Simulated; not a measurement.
## C8H16O2: single-point calculation

System: C8H16O2.
Method: RKS r2SCANh-d3bjatm/STO-3G.

Some settings of this run were made unusual or wrong on purpose. The geometry comes from this level: PBE0-D4/def2-TZVP. Figures and captions count atoms from 1; the log counts them from 0 in places.

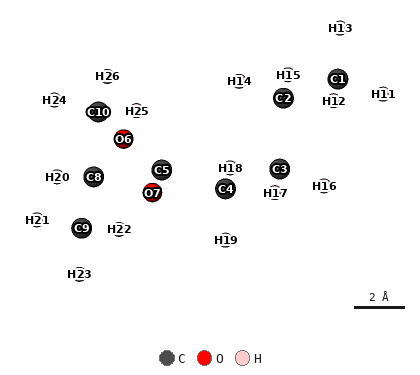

**Figure 1.** The structure as given in the input (ball-and-stick view, seen at a tilt; atoms are numbered from 1 in the order of the input). Sticks are drawn by distance; a stretched bond gets none, so the picture shows separate pieces.

### The input
```yaml
crystal:
  periodic: [false, false, false]
  atoms:
    - {symbol: C, position_ang: [-2.181698, -4.854529, -3.580019]}
    - {symbol: C, position_ang: [-2.546790, -2.127921, -2.765742]}
    - {symbol: C, position_ang: [-0.525785, -0.379689, -3.819662]}
    - {symbol: C, position_ang: [-0.878375, 2.370041, -3.032610]}
    - {symbol: C, position_ang: [-0.805333, 2.749659, -0.215405]}
    - {symbol: O, position_ang: [-2.438667, 3.749487, 1.009190]}
    - {symbol: O, position_ang: [1.338989, 1.836048, 0.772766]}
    - {symbol: C, position_ang: [1.643247, 2.022160, 3.473491]}
    - {symbol: C, position_ang: [4.453713, 2.023739, 3.961264]}
    - {symbol: C, position_ang: [0.280681, -0.148727, 4.739367]}
    - {symbol: H, position_ang: [-2.235981, -5.031688, -5.638565]}
    - {symbol: H, position_ang: [-0.355443, -5.581988, -2.942231]}
    - {symbol: H, position_ang: [-3.650913, -6.080204, -2.806243]}
    - {symbol: H, position_ang: [-2.542483, -2.018669, -0.697557]}
    - {symbol: H, position_ang: [-4.412190, -1.457701, -3.365464]}
    - {symbol: H, position_ang: [-0.539206, -0.478121, -5.886967]}
    - {symbol: H, position_ang: [1.340073, -1.029021, -3.210707]}
    - {symbol: H, position_ang: [-2.688889, 3.106207, -3.688625]}
    - {symbol: H, position_ang: [0.619355, 3.531847, -3.860774]}
    - {symbol: H, position_ang: [0.799194, 3.809642, 4.070523]}
    - {symbol: H, position_ang: [4.818361, 2.208722, 5.983704]}
    - {symbol: H, position_ang: [5.309537, 0.262637, 3.306097]}
    - {symbol: H, position_ang: [5.368267, 3.595364, 2.988682]}
    - {symbol: H, position_ang: [0.528620, -0.043177, 6.785811]}
    - {symbol: H, position_ang: [1.039968, -1.955300, 4.086718]}
    - {symbol: H, position_ang: [-1.738268, -0.078858, 4.332980]}
basis:
  gaussian: {orbitals: STO-3G, fitting: {mean_field: cc-pVTZ-jkfit}}
hamiltonian: {xc: {name: r2SCANh}, dispersion: d3bjatm}
output: {forces: true}
```

Command:
```bash
dft run in.yaml --threads 4 --pin off --events-out ev --progress --plain --max-ram 66560MiB --backend cpu
```

### Log
```
Functional definition: r2SCANh
  name "r2SCANh"
  cite "Bursch, Neugebauer, Ehlert & Grimme, J. Chem. Phys. 156, 134105 (2022) doi:10.1063/5.0086040"
  cite "Furness, Kaplan, Ning, Perdew & Sun, J. Phys. Chem. Lett. 11, 8208 (2020) doi:10.1021/acs.jpclett.0c02405"
  cite "Furness, Kaplan, Ning, Perdew & Sun, J. Phys. Chem. Lett. 11, 9248 (2020) doi:10.1021/acs.jpclett.0c03077"
  parent r2scan
  parameter a = 0.1
  parameter k0 = 0.174
  parameter k1 = 0.065
  parameter a1 = 4.9479
  exchange = (1 - a)*r2scan_x(k0 = k0, k1 = k1, a1 = a1) + a*exact_x
  correlation = r2scan_c
1270 factors; integrals over basis functions are off by at most 9.3e-4 eV
mean field evaluation 1: about -12268.3524 eV, gradient 1.1e2 eV
mean field evaluation 2: about -11072.4830 eV, gradient 2.0e2 eV
mean field evaluation 4: about -11841.7338 eV, gradient 1.2e2 eV
mean field evaluation 8: about -12357.2770 eV, gradient 8.0e0 eV
mean field evaluation 16: about -12359.5028 eV, gradient 3.8e-1 eV
mean field evaluation 32: about -12345.9347 eV, gradient 6.0e1 eV
mean field evaluation 64: about -12358.8346 eV, gradient 8.7e0 eV
mean field evaluation 96: about -12347.4091 eV, gradient 4.2e1 eV
mean field evaluation 128: about -12357.4271 eV, gradient 7.2e0 eV
mean field evaluation 160: about -12359.4110 eV, gradient 4.5e0 eV
mean field -12359.50410098 eV, -454.2033981384 hartree, gradient 2.6e-6 eV, S^2 0.000000; 10 other end points of the search recorded, 0 dependent functions left out
the calculation of the forces begins
reference -12359.50412157 eV, -454.2033988949 hartree; 40, 40 occupied and 26, 26 virtual orbitals, 1270 factors
Total energy: -12359.67964549 eV, -454.2098492799 hartree
Atom 0 at    -2.181698    -4.854529    -3.580019 Å, force     0.491368    -2.928890    -0.943036 eV/Å
Atom 1 at    -2.546790    -2.127921    -2.765742 Å, force    -2.691276     1.014220     2.105546 eV/Å
Atom 2 at    -0.525785    -0.379689    -3.819662 Å, force     2.703727    -1.486025    -2.122757 eV/Å
Atom 3 at    -0.878375     2.370041    -3.032610 Å, force    -0.532925     2.823518    -2.248524 eV/Å
Atom 4 at    -0.805333     2.749659    -0.215405 Å, force    -1.810152     1.491384     3.343040 eV/Å
Atom 5 at    -2.438667     3.749487     1.009190 Å, force     4.665226    -2.853902    -3.310403 eV/Å
Atom 6 at     1.338989     1.836048     0.772766 Å, force    -2.545273     1.356295     1.050568 eV/Å
Atom 7 at     1.643247     2.022160     3.473491 Å, force    -1.121676     2.198877     0.121637 eV/Å
Atom 8 at     4.453713     2.023739     3.961264 Å, force     2.525864     0.012530     0.505437 eV/Å
Atom 9 at     0.280681    -0.148727     4.739367 Å, force    -1.201642    -1.913144     1.233065 eV/Å
Atom 10 at    -2.235981    -5.031688    -5.638565 Å, force     0.109751     0.376110     4.250631 eV/Å
Atom 11 at    -0.355443    -5.581988    -2.942231 Å, force    -3.769100     1.511029    -1.311239 eV/Å
Atom 12 at    -3.650913    -6.080204    -2.806243 Å, force     2.998223     2.531590    -1.572230 eV/Å
Atom 13 at    -2.542483    -2.018669    -0.697557 Å, force    -0.126165    -0.194479    -4.382900 eV/Å
Atom 14 at    -4.412190    -1.457701    -3.365464 Å, force     3.921671    -1.412148     1.389661 eV/Å
Atom 15 at    -0.539206    -0.478121    -5.886967 Å, force     0.211227     0.208332     4.409877 eV/Å
Atom 16 at     1.340073    -1.029021    -3.210707 Å, force    -3.959977     1.399533    -1.469669 eV/Å
Atom 17 at    -2.688889     3.106207    -3.688625 Å, force     4.003437    -1.386867     1.382326 eV/Å
Atom 18 at     0.619355     3.531847    -3.860774 Å, force    -3.344350    -2.313147     1.729258 eV/Å
Atom 19 at     0.799194     3.809642     4.070523 Å, force     1.827701    -3.841318    -1.270449 eV/Å
Atom 20 at     4.818361     2.208722     5.983704 Å, force    -0.758585    -0.385728    -4.220548 eV/Å
Atom 21 at     5.309537     0.262637     3.306097 Å, force    -1.794859     3.685687     1.368299 eV/Å
Atom 22 at     5.368267     3.595364     2.988682 Å, force    -1.913657    -3.285144     2.030723 eV/Å
Atom 23 at     0.528620    -0.043177     6.785811 Å, force    -0.517080    -0.222497    -4.265875 eV/Å
Atom 24 at     1.039968    -1.955300     4.086718 Å, force    -1.594901     3.767740     1.357004 eV/Å
Atom 25 at    -1.738268    -0.078858     4.332980 Å, force     4.223423    -0.153556     0.840560 eV/Å
Dipole moment:     0.161798     0.151539     0.268537 e Å
```

### What the run reported

| quantity | value |
| --- | --- |
| outcome | converged |
| total energy | −12359.6796 eV |
| mean-field energy | −12359.5041 eV |
| dispersion energy | −0.1755 eV |
| SCF solution under orbital rotations | stable |
| largest force (length of the vector) | 6.393 eV/Å |
| dipole moment | 1.67 D |
| hardware | 4 CPU threads, shared host |
| wall time | 17 s (CPU time 63 s) |
| peak memory | 1.4 GiB |

### What went wrong

The input was spoiled on purpose: the coordinates are scaled as if typed in the wrong unit. The program still converged, but the numbers can't be taken as results for the intended system.

Hardware used: 4 threads of AMD EPYC 7R13. The machine was shared, and the program was a development build.
